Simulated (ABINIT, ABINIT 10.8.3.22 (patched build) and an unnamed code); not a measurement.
## Excitons of KF (Carobbiite): kernels and approximations

Aim: follow the lowest exciton of KF (Carobbiite) as the mesh is refined.

Method: LDA and many-body steps on it, plane waves, in ABINIT 10.8.3.22 (patched build) and the unnamed code.

## (1) Starting point

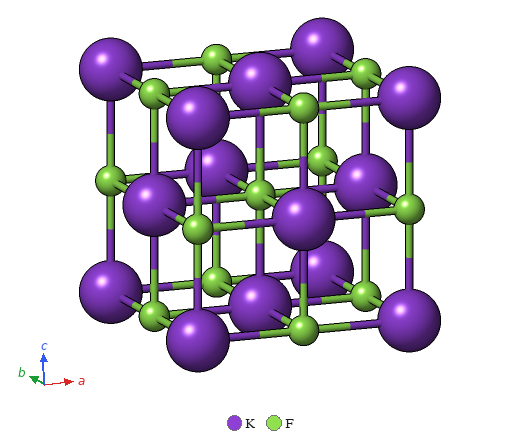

The cell as given, slightly off an axis (potassium purple, fluorine green). This picture shows the conventional cell, with its axes. Some periodic images of atoms are drawn too.

The cell and positions come from the Crystallography Open Database and are kept as given unless a step says otherwise.

## (2) Empty states on the mesh, 4×4×4 mesh, 38 bands

This step: ABINIT 10.8.3.22 (patched build); DFT, LDA, plane waves, norm-conserving pseudopotentials.

The sums over transitions need many empty states on a uniform mesh; this step solves for them.

run.abi

```
acell 3*1.0 Angstrom
rprim 
  0.000000000000 2.671850000000 2.671850000000
  2.671850000000 0.000000000000 2.671850000000
  2.671850000000 2.671850000000 0.000000000000
ntypat 2
znucl 19 9
natom 2
typat 1 2
xred 
  0.000000000000 0.000000000000 0.000000000000
  0.500000000000 0.500000000000 0.500000000000
pp_dirpath "pseudos"
pseudos "K.upf, F.upf"
ecut 36
ngkpt 4 4 4
nshiftk 1
shiftk 0 0 0
kptopt 1
chksymbreak 0
iscf -2
irdden 1
istwfk *1
nband 38
nbdbuf 4
tolwfr 1e-09
nstep 60
prtvol 0
indata_prefix "in"
outdata_prefix "out"
tmpdata_prefix "tmp"
```

Run with:

```console
$ abinit run.abi > log
```

Numbers of over 12 decimals in the logs are rounded to 6 here.

Output:

```text
.Version 10.8.3.22 of ABINIT. v10.8.2 released Aug 2026.

 Symmetries : space group Fm -3 m (#225); Bravais cF (face-center cubic)
[... echo of the input left out ...]
== DATASET  1 ==================================================================
-   mpi_nproc: 1, omp_nthreads: -1 (-1 if OMP is not activated)

--- !DatasetInfo
iteration_state: {dtset: 1, }
dimensions: {natom: 2, nkpt: 8, mband: 38, nsppol: 1, nspinor: 1, nspden: 1, mpw: 2685, }
cutoff_energies: {ecut:  36.0, pawecutdg:  -1.0, }
[...]
0.86982    0.86982    0.87595    0.87595    0.87595    0.95985    0.95985    0.95985
   1.03271    1.03271    1.17830    1.38092    1.38092    1.38092    1.45888    1.50464
   1.50464    1.59650    1.59650    1.59650    1.87396    1.88344
 prteigrs : prtvol=0 or 1, do not print more k-points.

== END DATASET(S) ==============================================================
================================================================================

 -outvars: echo values of variables after computation  --------
            nband          38
             nkpt           8
          spgroup         225
 [... the other variables as echoed above ...]

 Calculation completed.
```

Elapsed: 8.7 s, on 1 MPI rank of Intel Xeon 6975P-C (Granite Rapids), shared host; peak memory 0.07 GiB.

This step gave:

- gap: 5.822 eV
- k of the valence top: 0, 0, 0
- k of the conduction bottom: 0, 0, 0
- least direct gap: 5.822 eV
- k points computed: 8
- lowest point of the top converged band, above the valence top: 39.65 eV

On this mesh the gap is 5.822 eV.

The density comes from a self-consistent run that is not shown.

## (3) Screening, 4×4×4 mesh, 34 bands, screening to 98 eV

The RPA dielectric matrix is built and inverted for each q.

This step: RPA screening on LDA, plane waves, norm-conserving pseudopotentials.

run.abi: that of step 2 with these lines changed.

```diff
@@ -20,10 +20,11 @@
 chksymbreak 0
-iscf -2
-irdden 1
 istwfk *1
-nband 38
-nbdbuf 4
-tolwfr 1e-09
-nstep 60
-prtvol 0
+occopt 1
+irdwfk 1
+optdriver 3
+nband 34
+ecuteps 3.6
+inclvkb 2
+awtr 1
+symchi 1
 indata_prefix "in"
```

Run with:

```console
$ abinit run.abi > log
```

Output:

```text
.Version 10.8.3.22 of ABINIT. v10.8.2 released Aug 2026.

 Symmetries : space group Fm -3 m (#225); Bravais cF (face-center cubic)
[... echo of the input left out ...]
== DATASET  1 ==================================================================
-   mpi_nproc: 1, omp_nthreads: -1 (-1 if OMP is not activated)

--- !DatasetInfo
iteration_state: {dtset: 1, }
dimensions: {natom: 2, nkpt: 8, mband: 34, nsppol: 1, nspinor: 1, nspden: 1, mpw: 2685, }
cutoff_energies: {ecut:  36.0, pawecutdg:  -1.0, }
[...]
--------------------------------------------------------------------------------
[... chi0 elements left out ...]
 For q-point:  0.000010 0.000020 0.000030
  dielectric constant =   1.9484
  dielectric constant without local fields =   2.1416

  Average fulfillment of the sum rule on Im[epsilon] for q-point    1 :     37.04  [%]
[... wings left out ...]
  q-point number  2        q = ( 0.250000, 0.000000, 0.000000) [r.l.u.]
--------------------------------------------------------------------------------
[... chi0 elements left out ...]
  Average fulfillment of the sum rule on Im[epsilon] for q-point    2 :     54.23  [%]

 [... 6 further q-points ...]
```

Wall time 7 s (1 MPI rank); peak memory 0.15 GiB.

Numbers from this step:

```
ε∞ with local fields, on this mesh, along the program's q direction : 1.948
the same without local fields                                       : 2.142
plasma frequency                                                    : 24.05 eV
plane waves in the screening matrix                                 : 65
```

Local fields lower ε∞ by 9 %. On a Γ-centred mesh this coarse the value itself is usually too large, while a short band sum pulls it down.

## (4) Self-energy, 4×4×4 mesh, 34 bands, screening to 98 eV

The self-energy is evaluated for the states that the input lists, and the levels follow from it, in one-shot runs by the linearised quasiparticle equation.

This step: G0W0 on LDA, plane waves, norm-conserving pseudopotentials.

run.abi: that of step 3 with these lines changed.

```diff
@@ -23,8 +23,15 @@
 irdwfk 1
-optdriver 3
+optdriver 4
 nband 34
+gwcalctyp 0
+ecutsigx 36
+symsigma 1
+nkptgw 1
+kptgw 
+  0.0000000000 0.0000000000 0.0000000000
+bdgw 
+  6 12
 ecuteps 3.6
-inclvkb 2
-awtr 1
-symchi 1
+irdscr 1
+ppmodel 1
 indata_prefix "in"
```

Run with:

```console
$ abinit run.abi > log
```

Output:

```text
.Version 10.8.3.22 of ABINIT. v10.8.2 released Aug 2026.

 Symmetries : space group Fm -3 m (#225); Bravais cF (face-center cubic)
[... echo of the input left out ...]
== DATASET  1 ==================================================================
-   mpi_nproc: 1, omp_nthreads: -1 (-1 if OMP is not activated)

--- !DatasetInfo
iteration_state: {dtset: 1, }
dimensions: {natom: 2, nkpt: 8, mband: 34, nsppol: 1, nspinor: 1, nspden: 1, mpw: 2685, }
cutoff_energies: {ecut:  36.0, pawecutdg:  -1.0, }
[...]
10  10.239 -11.047  -4.836  -2.598   0.891  -0.123  -7.830   3.217  13.455
       11  10.239 -11.047  -4.836  -2.598   0.891  -0.123  -7.830   3.217  13.455
       12  10.239 -11.047  -4.836  -2.598   0.891  -0.123  -7.830   3.217  13.455

== END DATASET(S) ==============================================================
================================================================================

 -outvars: echo values of variables after computation  --------
           etotal      0.0000000000E+00
            nband          34
             nkpt           8
          spgroup         225
 [... the other variables as echoed above ...]

 Calculation completed.
```

The job ended after 2 s (1 MPI rank; peak memory 0.18 GiB).

Numbers from this step:

```yaml
g0w0_gap_on_the_points_computed: 9.96 eV
starting_gap_on_the_mesh: 5.822 eV
k_of_the_valence_top: 0, 0, 0
k_of_the_conduction_bottom: 0, 0, 0
least_direct_g0w0_gap_on_the_computed_points: 9.96 eV
```

The gap on the mesh goes from 5.82 eV to 9.96 eV, a correction of +4.14 eV.

The gap opens by 4.138 eV; the next steps shift the empty bands rigidly by 4.138 eV.

## (5) Excitons

Light makes an electron and a hole together. The Bethe-Salpeter equation adds their screened attraction and their exchange, in a window of bands around the gap.

This step: Bethe-Salpeter equation on LDA with a scissors shift, plane waves, norm-conserving pseudopotentials.

run.abi: that of step 4 with these lines changed.

```diff
@@ -23,15 +23,17 @@
 irdwfk 1
-optdriver 4
-nband 34
-gwcalctyp 0
-ecutsigx 36
-symsigma 1
-nkptgw 1
-kptgw 
-  0.0000000000 0.0000000000 0.0000000000
-bdgw 
-  6 12
+optdriver 99
+bs_calctype 1
+mbpt_sciss 4.138 eV
+bs_loband 6
+nband 12
+bs_exchange_term 1
+bs_coulomb_term 11
+bs_coupling 0
+bs_algorithm 1
+bs_freq_mesh 0 16 0.1 eV
+zcut 0.15 eV
 ecuteps 3.6
+ecutwfn 18
+inclvkb 2
 irdscr 1
-ppmodel 1
 indata_prefix "in"
```

Run with:

```console
$ abinit run.abi > log
```

Output:

```text
.Version 10.8.3.22 of ABINIT. v10.8.2 released Aug 2026.

 Symmetries : space group Fm -3 m (#225); Bravais cF (face-center cubic)
[... echo of the input left out ...]
== DATASET  1 ==================================================================
-   mpi_nproc: 1, omp_nthreads: -1 (-1 if OMP is not activated)

--- !DatasetInfo
iteration_state: {dtset: 1, }
dimensions: {natom: 2, nkpt: 8, mband: 12, nsppol: 1, nspinor: 1, nspden: 1, mpw: 960, }
cutoff_energies: {ecut:  18.0, pawecutdg:  -1.0, }
electrons: {nelect:   1.60000000E+01, charge:   0.00000000E+00, occopt:   1.00000000E+00, tsmear:   1.00000000E-02, }

 Exciton: Calculation of dielectric properties by solving the Bethe-Salpeter equation
 in frequency domain and reciprocal space on a transitions basis set.
 Based on a program developed by L. Reining, V. Olevano, F. Sottile,
 S. Albrecht, and G. Onida. Incorporated in ABINIT by M. Giantomassi.

.Using double precision arithmetic ; gwpc =  8

[... cell and pseudopotentials left out ...]
--------------------------------------------------------------------------------

 ==== K-mesh for the wavefunctions ====
 Number of points in the irreducible wedge :     8
[... list of points left out ...]
 Together with 48 symmetry operations and time-reversal symmetry
 yields    64 points in the full Brillouin Zone.

 ==== Q-mesh for the screening function ====
 Number of points in the irreducible wedge :     8
[... list of points left out ...]
 Together with 48 symmetry operations and time-reversal symmetry
 yields    64 points in the full Brillouin Zone.

 vcoul_init : cutoff-mode = AUXILIARY_FUNCTION
 q-points for optical limit:   1
     1)      0.000010    0.000020    0.000030
 setmesh: FFT mesh size selected  =    20x   20x   20
          total number of points  =         8000

 ==== Fundamental parameters for the solution of the Bethe-Salpeter equation: ====
 Algorithm: Direct diagonalization.
 Dimension of the v, W matrices,  npweps  = 65
 Cutoff for the wavefunctions,    npwwfn  = 941
 Number of k-points in the IBZ,   nkibz   = 8
 Highest empty band included,     nband   = 12
 === Spin UP ===
 Number of resonant transitions          768
 Lowest occupied state                   6
 Highest occupied state                  8
 Lowest unoccupied state                 9
 Highest unoccupied state                12
 Minimum frequency [eV]           Emin    =   0.00
 Maximum frequency [eV]           Emax    =  16.00
 Frequency step [eV]              dE      =   0.10
 Lorentzian broadening [eV]       eta     =   0.15
 RPA L0 with KS energies and KS wavefunctions
 Scissors operator energy [eV] =          4.14
 Local fields effects (v term) included
 Excitonic effects (W term) included
 Full W_GG' included
 W is read from an external SCR file
 Resonant-only calculation (Hermitian case)

 Calculating epsilon_Macro(q-->0,w), along the following directions:
 q = (  0.927898  0.000000  0.000000) [r.l.u.]
 q = (  0.000000  0.927898  0.000000) [r.l.u.]
 q = (  0.000000  0.000000  0.927898) [r.l.u.]
 q = (  0.000000  0.803584  0.803584) [r.l.u.]
 q = (  0.803584  0.000000  0.803584) [r.l.u.]
 q = (  0.803584  0.803584  0.000000) [r.l.u.]
 Number of electrons calculated from density =   15.9806; Expected =   16.0000
 average of density, n =  0.062077
 r_s =    1.5667
 omega_plasma =   24.0337 [eV]

. Writing resonant excitonic Hamiltonian on file out_BSR; file size=   0.00 [Gb].
 Direct diagonalization of the resonant excitonic Hamiltonian, Matrix size= 768
. Using LAPACK sequential version.
 Excitonic eigenvalues in eV up to n=   32
   8.17241   8.17558   8.17608   9.33210   9.33895   9.34017   9.82111   9.83735
   9.84029   9.87995   9.88988   9.92701   9.93230   9.93705  10.25575  10.25735
  10.25816  10.26500  10.26662  10.36108  10.36233  10.36267  10.37496  10.37562
  10.38730  10.38808  10.39224  10.39464  10.39831  10.40120  10.40942  10.41374

 First excitonic eigenvalue=    8.17 [eV]
 Last  excitonic eigenvalue=   17.74 [eV]

 GW  direct gap       9.96  0.00 [eV]
 EXC direct gap       8.17  0.00 [eV]
 EXC binding energy   1.79  0.00 [eV]

 Excitonic eigenvalues up to the GW energy gap [eV]
  1 (  8.17  0.00)
  2 (  8.18  0.00)
  3 (  8.18  0.00)
  4 (  9.33  0.00)
  5 (  9.34  0.00)
  6 (  9.34  0.00)
[...]
12 (  9.93  0.00)
 13 (  9.93  0.00)
 14 (  9.94  0.00)

 Macroscopic dielectric function:
 omega [eV] <KS_RPA_nlf>  <GW_RPA_nlf>  <BSE>
   0.0000   1.4601   0.0000   1.3180   0.0000   1.4105  -0.0000
   0.1000   1.4602   0.0002   1.3180   0.0001   1.4106   0.0001
   0.2000   1.4604   0.0003   1.3181   0.0001   1.4107   0.0002
   0.3000   1.4607   0.0005   1.3182   0.0002   1.4109   0.0004
   0.4000   1.4611   0.0007   1.3183   0.0002   1.4112   0.0005
   0.5000   1.4616   0.0009   1.3184   0.0003   1.4116   0.0006
   0.6000   1.4622   0.0010   1.3186   0.0003   1.4120   0.0007
   0.7000   1.4630   0.0012   1.3189   0.0004   1.4125   0.0009
   0.8000   1.4638   0.0014   1.3191   0.0004   1.4131   0.0010
   0.9000   1.4648   0.0016   1.3194   0.0005   1.4138   0.0011

 Writing KS-RPA macroscopic dielectric function without local fields to file: out_RPA_NLF_MDF
 Writing GW-RPA macroscopic dielectric function without local fields to file: out_GW_NLF_MDF
 Writing EXC Macroscopic dielectric function to file: out_EXC_MDF

== END DATASET(S) ==============================================================
================================================================================

 -outvars: echo values of variables after computation  --------
           etotal      0.0000000000E+00
            nband          12
             nkpt           8
          spgroup         225
 [... the other variables as echoed above ...]

 Calculation completed.
```

Elapsed: 17 s, on 1 MPI rank; peak memory 0.08 GiB.

Numbers from this step:

* direct gap of the transition levels: 9.96 eV
* transitions in the window: 768
* first strong exciton (over a fiftieth of the strongest listed): 8.172 eV
* lowest state: 8.172 eV
* binding of the lowest state below the direct gap: 1.788 eV
* Coulomb term of one mesh cell: 1.559 eV

The binding is 1.1 times the screened Coulomb term of one mesh cell (1.56 eV), so it is not shown settled.

The lowest state lies at 8.172 eV, 1.788 eV under the direct gap.

Lines within 3 meV are set at the lowest of them, and the highest group, which the list may cut short, is left out; lines within 3 meV are set at the lowest of them, and the highest group, which the list may cut short, is left out. Exciton lines, with heights relative to the strongest:

| position (eV) | lines merged | oscillator strength, relative |
| --- | --- | --- |
| 8.172 | 1 | 53 |
| 8.176 | 2 | 100 |
| 9.332 | 1 | 49 |
| 9.339 | 2 | 90 |
| 9.821 | 1 | 0.0 |
| 9.837 | 2 | 0.0 |
| 9.880 | 1 | 0.0 |
| 9.890 | 1 | 0.0 |
| 9.927 | 1 | 0.1 |
| 9.932 | 1 | 0.1 |

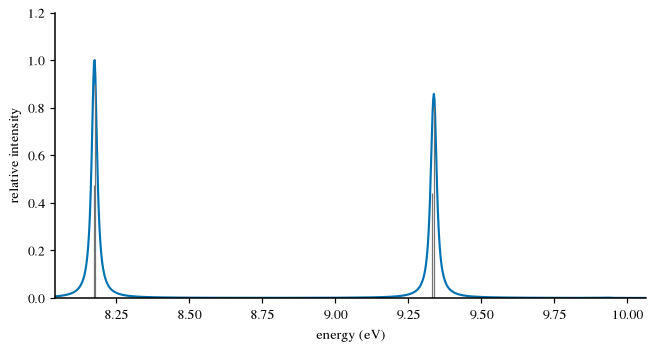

The exciton spectrum, broadened with Lorentzians of width 0.022 eV; bars mark the lines.

The ε₂ has structure finer than the step of the table below, so its rows give means over 1 eV, whole bins alone (the curve runs from 0 to 15.9 eV). Peaks (eV: height): BSE 8.2: 2.85, 9.3: 2.55, 10.4: 1.30, 11.2: 1.50, 12.3: 1.16, 13.8: 0.866; no electron-hole interaction 10.0: 0.504, 11.8: 2.09, 13.1: 1.85, 14.0: 2.72; Kohn-Sham, no shift 5.8: 0.525, 7.7: 2.05, 9.0: 1.90, 9.9: 2.62, 11.7: 1.57.

Mean over the three Cartesian directions of q; broadening 0.15 eV; transition window only. Limits: finite bands, cutoff and mesh; coarse k mesh; exciton not shown settled in the k mesh. Table of ε₂ by photon energy; means over each step:

| photon energy (eV) | BSE | no electron-hole interaction | Kohn-Sham, no shift |
| --- | --- | --- | --- |
| 1 | 0.00125 | 5.5e-4 | 0.00181 |
| 2 | 0.00270 | 0.00112 | 0.00396 |
| 3 | 0.00459 | 0.00179 | 0.00711 |
| 4 | 0.00744 | 0.00262 | 0.0133 |
| 5 | 0.0125 | 0.00374 | 0.0422 |
| 6 | 0.0244 | 0.00535 | 0.227 |
| 7 | 0.0749 | 0.00798 | 0.358 |
| 8 | 1.12 | 0.0132 | 1.01 |
| 9 | 1.03 | 0.0331 | 1.14 |
| 10 | 0.673 | 0.228 | 1.67 |
| 11 | 1.05 | 0.210 | 0.765 |
| 12 | 0.933 | 1.12 | 0.929 |
| 13 | 0.553 | 1.05 | 0.431 |
| 14 | 0.650 | 1.66 | 0.130 |
| 15 | 0.336 | 0.780 | 0.0216 |

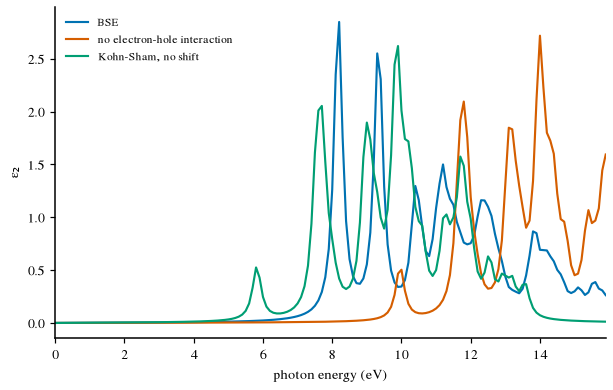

ε₂ against photon energy.

## (6) Triplet (no exchange term)

run.abi: that of step 5 with these lines changed.

```diff
@@ -27,4 +27,4 @@
 bs_loband 6
-nband 12
-bs_exchange_term 1
+nband 10
+bs_exchange_term 0
 bs_coulomb_term 11
@@ -32,3 +32,3 @@
 bs_algorithm 1
-bs_freq_mesh 0 16 0.1 eV
+bs_freq_mesh 0 14 0.1 eV
 zcut 0.15 eV
```

Run with:

```console
$ abinit run.abi > log
```

Output:

```text
.Version 10.8.3.22 of ABINIT. v10.8.2 released Aug 2026.

 Symmetries : space group Fm -3 m (#225); Bravais cF (face-center cubic)
[... echo of the input left out ...]
== DATASET  1 ==================================================================
-   mpi_nproc: 1, omp_nthreads: -1 (-1 if OMP is not activated)

--- !DatasetInfo
iteration_state: {dtset: 1, }
dimensions: {natom: 2, nkpt: 8, mband: 10, nsppol: 1, nspinor: 1, nspden: 1, mpw: 960, }
cutoff_energies: {ecut:  18.0, pawecutdg:  -1.0, }
electrons: {nelect:   1.60000000E+01, charge:   0.00000000E+00, occopt:   1.00000000E+00, tsmear:   1.00000000E-02, }

 Exciton: Calculation of dielectric properties by solving the Bethe-Salpeter equation
 in frequency domain and reciprocal space on a transitions basis set.
 Based on a program developed by L. Reining, V. Olevano, F. Sottile,
 S. Albrecht, and G. Onida. Incorporated in ABINIT by M. Giantomassi.

.Using double precision arithmetic ; gwpc =  8

[... cell and pseudopotentials left out ...]
--------------------------------------------------------------------------------

 ==== K-mesh for the wavefunctions ====
 Number of points in the irreducible wedge :     8
[... list of points left out ...]
 Together with 48 symmetry operations and time-reversal symmetry
 yields    64 points in the full Brillouin Zone.

 ==== Q-mesh for the screening function ====
 Number of points in the irreducible wedge :     8
[... list of points left out ...]
 Together with 48 symmetry operations and time-reversal symmetry
 yields    64 points in the full Brillouin Zone.

 vcoul_init : cutoff-mode = AUXILIARY_FUNCTION
 q-points for optical limit:   1
     1)      0.000010    0.000020    0.000030
 setmesh: FFT mesh size selected  =    20x   20x   20
[...]
average of density, n =  0.062077
 r_s =    1.5667
 omega_plasma =   24.0337 [eV]

. Writing resonant excitonic Hamiltonian on file out_BSR; file size=   0.00 [Gb].
 Direct diagonalization of the resonant excitonic Hamiltonian, Matrix size= 384
. Using LAPACK sequential version.
 Excitonic eigenvalues in eV up to n=   32
   8.15888   8.16278   8.16318   9.32618   9.33498   9.33619   9.84238   9.85488
   9.85647   9.88478   9.89455   9.92606   9.93072   9.93926  10.03358  10.25586
  10.25747  10.25829  10.26533  10.26694  10.36222  10.36338  10.36379  10.37629
  10.38294  10.38966  10.39403  10.39427  10.39706  10.40509  10.40630  10.42190

 First excitonic eigenvalue=    8.16 [eV]
 Last  excitonic eigenvalue=   13.76 [eV]

 GW  direct gap       9.96  0.00 [eV]
 EXC direct gap       8.16  0.00 [eV]
 EXC binding energy   1.80  0.00 [eV]

 Excitonic eigenvalues up to the GW energy gap [eV]
  1 (  8.16  0.00)
  2 (  8.16  0.00)
  3 (  8.16  0.00)
[...]
13 (  9.93  0.00)
 14 (  9.94  0.00)

 Macroscopic dielectric function:
 omega [eV] <KS_RPA_nlf>  <GW_RPA_nlf>  <BSE>
   0.0000   1.3528   0.0000   1.2383   0.0000   1.3108  -0.0000
   0.1000   1.3529   0.0001   1.2383   0.0000   1.3108   0.0001
   0.2000   1.3530   0.0003   1.2383   0.0001   1.3109   0.0002
[...]
0.8000   1.3560   0.0012   1.2392   0.0004   1.3130   0.0008
   0.9000   1.3569   0.0014   1.2394   0.0004   1.3136   0.0009

 Writing KS-RPA macroscopic dielectric function without local fields to file: out_RPA_NLF_MDF
 Writing GW-RPA macroscopic dielectric function without local fields to file: out_GW_NLF_MDF
 Writing EXC Macroscopic dielectric function to file: out_EXC_MDF

== END DATASET(S) ==============================================================
================================================================================

 -outvars: echo values of variables after computation  --------
           etotal      0.0000000000E+00
            nband          10
             nkpt           8
          spgroup         225
 [... the other variables as echoed above ...]

 Calculation completed.
```

It took 4.9 s on 1 MPI rank; peak memory 0.08 GiB.

The lowest triplet lies at 8.159 eV; without spin-orbit coupling triplets are dark, so no spectrum is read.

[end of part 1 of 3]

[Paths, hosts, dates, memory and timing lines, banners, echoed tables and standing remarks are left out of the program output.]

[Logs are printed without paths, hosts, clocks, repeated set-up lines and the standing remarks that a program may print on its own settings, such as how far it seeks lower states.]

[Runs of the session that timed out or met a known fault of the program may be left out.]

[Hosts, paths, dates, database ids (printed as entryN), source tags and the programs' standing remarks are cut or masked in the printed files.]

[G0W0 gaps are taken among the corrected bands and points alone; a level outside them can change the order at an edge.]

[Where the unnamed code stands beside ABINIT at settings called matched, ABINIT's density can come from a denser mesh and the files from another edition; pairs whose starting gaps differed by over 0.03 eV were left out, so agreement reads better than it is.]
